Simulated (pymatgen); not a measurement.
# K₆Fe₂₄S₂₆Cl seen with X-rays and with neutrons

K₆Fe₂₄S₂₆Cl in the tetragonal space group I4/mmm, with a = 10.381 Å and c = 20.614 Å. The two patterns below are simulations from the same structure, for Mo Kα radiation (0.7107 Å) and neutrons of 2.52 Å (without magnetic scattering). The axis d doesn’t depend on the wavelength, so lines of the same planes stand at the same place.

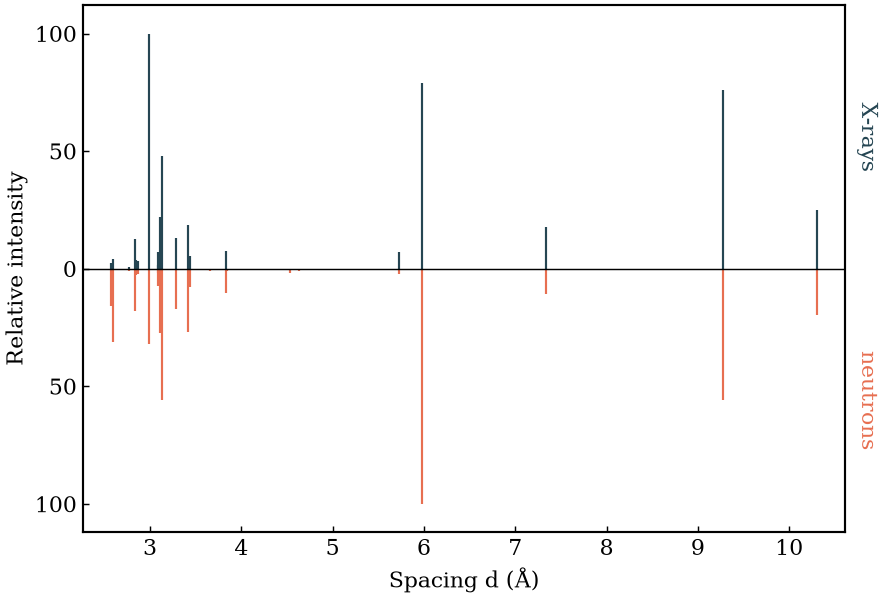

In the range that both cover, (224) (d = 2.990 Å) is the strongest line with X-rays and (112) (d = 5.979 Å) with neutrons. (400) goes from 4 % with X-rays to 31 % with neutrons. (224) goes from 100 % with X-rays to 32 % with neutrons. X-rays scatter from electrons, so Fe with 26 of them outweighs S with 16, and the atoms' scattering falls off towards small d. Neutrons scatter from nuclei, without such a fall-off, and with scattering lengths that have nothing to do with the number of electrons: 9.4 fm for Fe, 3.7 fm for K, 9.6 fm for Cl and 2.8 fm for S. The X-ray pattern was computed with the atoms at rest, the neutron pattern with B factors of 0.5 to 0.7 Å². Both patterns are scaled to their strongest line in the range shown; lines under about 0.5 % are missing.

What the underlying runs cost (pymatgen, K6Fe24S26Cl), all on 1 thread of Arm Neoverse N1, shared host:

| run | wall time |
| --- | --- |
| X-ray powder pattern | 2.8 s |
| neutron powder pattern | 3 s |
